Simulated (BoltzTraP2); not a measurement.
# SnS₂: Seebeck coefficient across the gap

Berndtite-2T (SnS₂), trigonal, space group P3̄m1 (No. 164), with a = 3.639 Å and c = 5.868 Å. Bands from the unnamed code with PBE, interpolated and summed by BoltzTraP2 with a constant relaxation time.

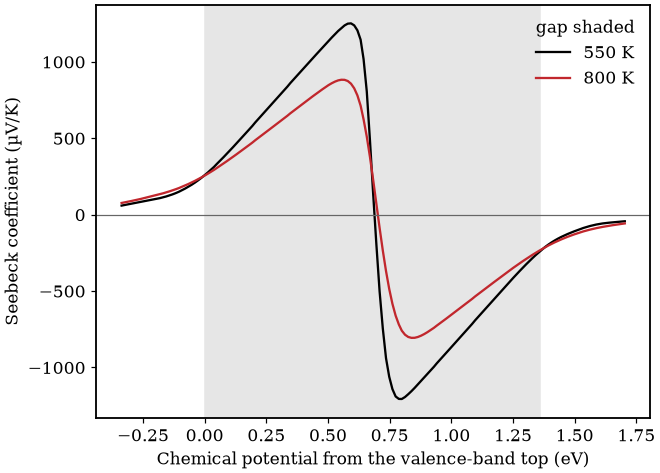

At 550 K S reaches 1252 µV/K on the hole side of the gap and −1206 µV/K on the electron side. It passes through zero at 0.69 eV, where the parts of holes and electrons cancel, close to the middle of the gap. The rule of Goldsmid and Sharp, E_g ≈ 2e|S|T at the largest |S|, gives 1.38 eV; the gap of these bands is 1.36 eV. PBE tends to make gaps too small, and the peaks with them. Spin–orbit coupling is left out; it would split the bands at the edges, which can change the curves for holes most.

Values given without a source come from calculations.

Wall times in the study that this comes from, which may hold more runs than are used here (PBE, SnS2, 3 atoms), all on 4 threads of Arm Neoverse V2, shared host:

| program | run | k-mesh | cutoff | dense mesh | wall time |
| --- | --- | --- | --- | --- | --- |
| unnamed code | SCF | 9×9×6 | 420 eV | – | 1.2 s |
| unnamed code | SCF, dense-mesh levels and bands, from a saved state | 9×9×6 | 420 eV | 18×18×8 | 4.2 s |
| BoltzTraP2 | BoltzTraP2 interpolation and integration | – | – | 18×18×8 | 3.3 s |
